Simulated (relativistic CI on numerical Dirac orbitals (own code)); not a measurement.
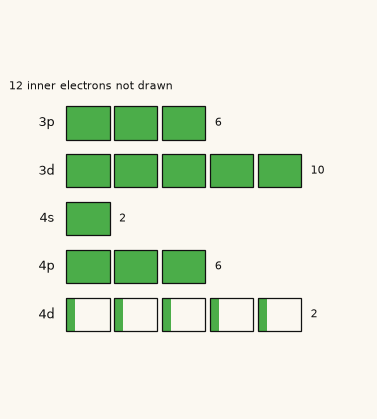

The outer shells of the leading configuration of the lowest level: a box for each of the 2l + 1 orbitals, shaded by the share of the shell that is filled, with the electron count at the right.

Run report: La¹⁹⁺, relativistic CI calculation

- system: La¹⁹⁺.
- method: Dirac-Coulomb-Breit CI, KLI orbitals optimised for each configuration, model QED (radiative potential, 1s self-energy scaled to tabulated hydrogen-like ionisation energies), no configuration mixing (relativistic CI on numerical Dirac orbitals, in-house)

**The input**
```
atom La  Z=57  charge=19  electrons=38
nucleus A=139  rms_radius_fm=4.8550
hamiltonian dirac-coulomb  breit=on  qed=on  c_scale=1
orbitals kli  potential=per-configuration
slater_scale 1
correlation none
mixing off
configurations
  [Kr] 4d2
  [Ar] 3d10 4s2 4p5 4d3
  [Kr] 4d 4f
  [Ar] 3d10 4s 4p6 4d3
  [Ar] 3d10 4s2 4p5 4d2 4f
  [Kr] 4d 5s
  [Ar] 3d10 4s 4p6 4d2 4f
  [Kr] 4d 5p
  [Kr] 4f 5s
  [Kr] 4d 5d
  [Kr] 5s 5p
  [Ar] 3d10 4s2 4p5 4d2 5s
  [Kr] 4d 5f
  [Ar] 3d10 4s2 4p5 4d2 5p
  [Kr] 4d 6s
  [Kr] 4d 5g
  [Kr] 4d 6p
  [Ar] 3d10 4s 4p6 4d2 5s
  [Kr] 4d 6d
  [Kr] 4d 7s
  [Kr] 4d 6g
  [Kr] 4f2
  [Ar] 3d10 4s2 4p5 4f3
  [Ar] 3d10 4s 4p6 4f3
  [Ar] 3d10 4p6 4d4
  [Ar] 3d10 4p5 4d5
  [Ar] 3d10 4p5 4d4 4f
  [Kr] 4f 5p
  [Ar] 3d10 4s2 4p5 4f2 5p
  [Ar] 3d10 4s 4p6 4f2 5p
  [Kr] 5s2
  [Ar] 3d10 4s2 4p5 4f 5s2
  [Ar] 3d10 4s 4p6 4f 5s2
  [Kr] 5p2
  [Ar] 3d10 4s2 4p5 4f 5p2
  [Ar] 3d10 4s 4p6 4f 5p2
  [Ar] 3d10 4s 4p6 4d 5s2
  [Ar] 3d10 4s 4p5 4d 4f 5s2
  [Ar] 3d10 4p6 4d 4f 5s2
end
```

The run was one of a batch that the task file lists, launched with:
```bash
python <driver script> task.json out
```

The program writes its results to a structured record and prints no log; tables and figures of this report are taken from that record.

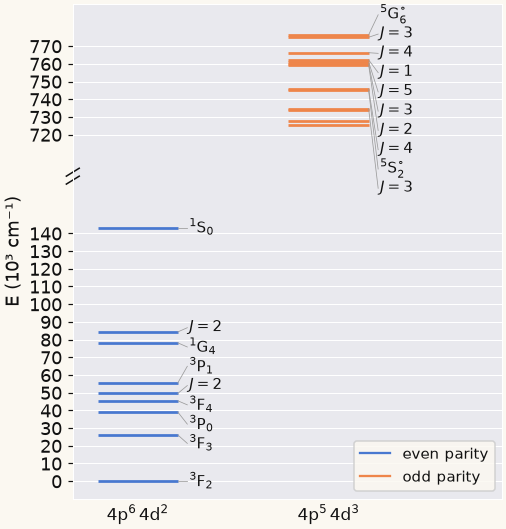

Level diagram of La¹⁹⁺ (lanthanum, Z = 57). The lowest level is 4p⁶ 4d² ³F₂. The first excited level, 4p⁶ 4d² ³F₃, lies at 26,100 cm⁻¹. The ground term spreads over 45,400 cm⁻¹ in the order J = 2, 3, 4, a normal multiplet. The lowest level of opposite parity, 4p⁵ 4d³ [(4p₃/₂)³ (4d₃/₂)³] J = 2, is at 726,000 cm⁻¹. The levels are in intermediate coupling, nearer jj (mean leading weight 64 % in LS and 72 % in jj).

| Configuration | Level | E (cm⁻¹) | Landé g | Lifetime (s; – stable or not computed) |
| --- | --- | --- | --- | --- |
| 4p⁶ 4d² | ³F₂ | 0 | 0.710 | – |
| 4p⁶ 4d² | ³F₃ | 26,150 | 1.082 | 2.5×10⁻³ |
| 4p⁶ 4d² | ³P₀ | 39,090 | – | 6.7×10⁻¹ |
| 4p⁶ 4d² | ³F₄ | 45,420 | 1.203 | 8.5×10⁻³ |
| 4p⁶ 4d² | [4d₃/₂ 4d₅/₂] J = 2 | 49,550 | 1.191 | 2.7×10⁻³ |
| 4p⁶ 4d² | ³P₁ | 55,500 | 1.500 | 9.3×10⁻³ |
| 4p⁶ 4d² | ¹G₄ | 78,180 | 1.044 | 1.4×10⁻³ |
| 4p⁶ 4d² | [(4d₅/₂)²] J = 2 | 84,320 | 1.260 | 1.1×10⁻³ |
| 4p⁶ 4d² | ¹S₀ | 143,200 | – | 2.7×10⁻⁴ |
| 4p⁵ 4d³ | [(4p₃/₂)³ (4d₃/₂)³] J = 2 | 725,600 | 1.186 | 6.5×10⁻⁹ |
| 4p⁵ 4d³ | ⁵D°₁ | 727,700 | 1.017 | 2.4×10⁻⁹ |
| 4p⁵ 4d³ | ⁵D°₀ | 733,800 | – | 3.6×10⁻⁹ |
| 4p⁵ 4d³ | [(4p₃/₂)³ (4d₃/₂)² 4d₅/₂] J = 3 | 734,700 | 1.297 | 7.3×10⁻⁹ |
| 4p⁵ 4d³ | ⁵S°₂ | 745,100 | 1.881 | 5.1×10⁻⁹ |
| 4p⁵ 4d³ | J = 4 (odd, mixed) | 745,900 | 1.333 | 1.8×10⁻⁸ |
| 4p⁵ 4d³ | [(4p₃/₂)³ (4d₃/₂)² 4d₅/₂] J = 2 | 759,500 | 1.034 | 1.9×10⁻⁹ |
| 4p⁵ 4d³ | J = 3 (odd, mixed) | 760,000 | 1.220 | 2.2×10⁻⁹ |
| 4p⁵ 4d³ | J = 5 (odd, mixed) | 761,200 | 1.306 | 6.6×10⁻⁹ |

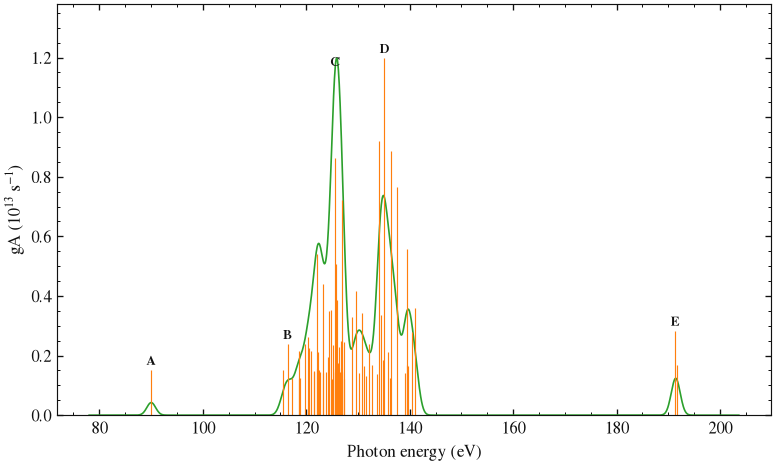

The stronger electric dipole lines (weighted rates gA) for La XX (La¹⁹⁺). The envelope is a Gaussian of full width 2 eV, scaled to the tallest stick. A: 4s 4p⁶ 4d³ ³H₆ → 4s² 4p⁵ 4d³ ³I°₇, 90.03 eV, gA = 1.5×10¹² s⁻¹; B: 4s² 4p⁵ 4d² 4f ³I₇ → 4s² 4p⁵ 4d³ ³I°₇, 116.5 eV, gA = 2.4×10¹² s⁻¹; C: 4s² 4p⁵ 4d² 4f ⁵H₇ → 4s² 4p⁵ 4d³ ⁵G°₆, 125.6 eV, gA = 8.6×10¹² s⁻¹; D: 4s² 4p⁵ 4d³ ¹G°₄ → 4s² 4p⁶ 4d² ¹G₄, 135.1 eV, gA = 1.2×10¹³ s⁻¹; E: 4s² 4p⁶ 4d 5p [4d₅/₂ 5p₃/₂] J = 3 → 4s² 4p⁶ 4d² ¹G₄, 191.3 eV, gA = 2.8×10¹² s⁻¹. The strongest, D, lies in the soft X-ray region.

**Summary**

```tsv
quantity	value
outcome	converged
lowest level	4s² 4p⁶ 4d² ³F₂
first excited level	4s² 4p⁶ 4d² ³F₃, 26,149 cm⁻¹
levels computed	4994
SCF iterations	318
hardware	1 thread of Arm Neoverse V2, 24 GiB of memory available, shared host
wall time	7.3 s
```

**Notes**

Limits: only a limited list of configurations is included, so lower levels can be missing; only lines among the lowest 400 of 4994 levels are drawn, so those from 4s² 4p⁵ 4d² 4f are incomplete.
